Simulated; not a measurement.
# Neighbours in CSO, shell by shell

CSO (space group R3m, No. 160), a = 6.520 Å and c = 5.989 Å. This is the relaxed structure, by PBEsol.

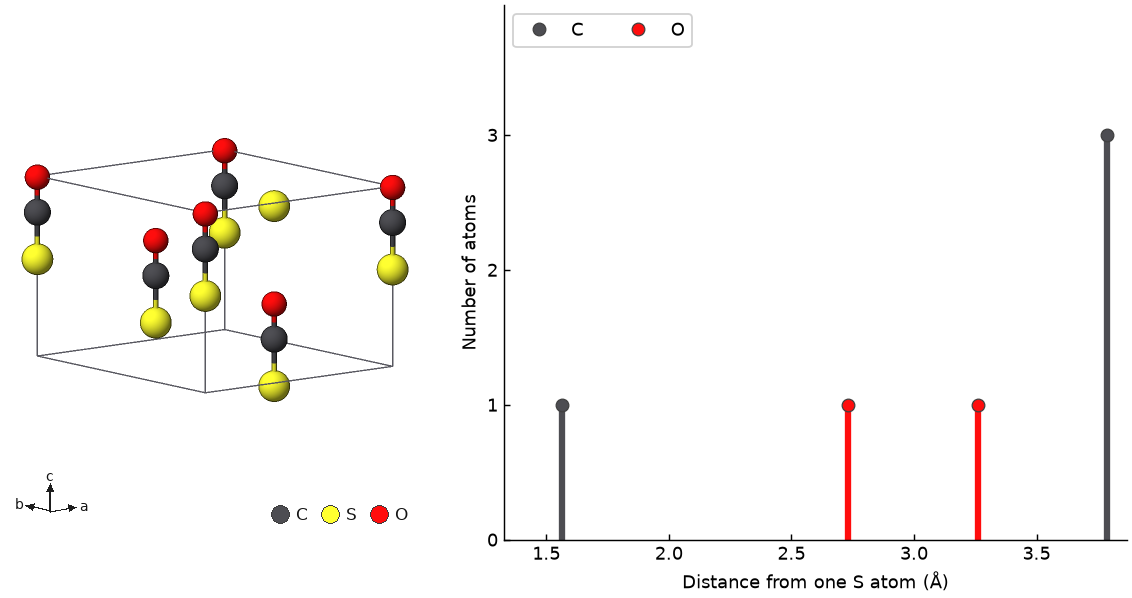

Counting outward from one S, the atoms come in shells: 1 C at 1.56 Å, 1 O at 2.73 Å, 1 O at 3.26 Å and 3 C at 3.79 Å. A pair distribution function has its peaks at these distances, each broadened by the atoms' motion.

| distance (Å) | element | atoms |
| --- | --- | --- |
| 1.563 | C | 1 |
| 2.729 | O | 1 |
| 3.260 | O | 1 |
| 3.789 | C | 3 |

Whether CSO takes this structure at room conditions isn't tested here.

Run time: 9.7 s on 4 threads of Arm Neoverse V1, shared host (cell relaxation, PBEsol, CSO, 3 atoms, k-mesh 6×6×6, cutoff 420 eV).
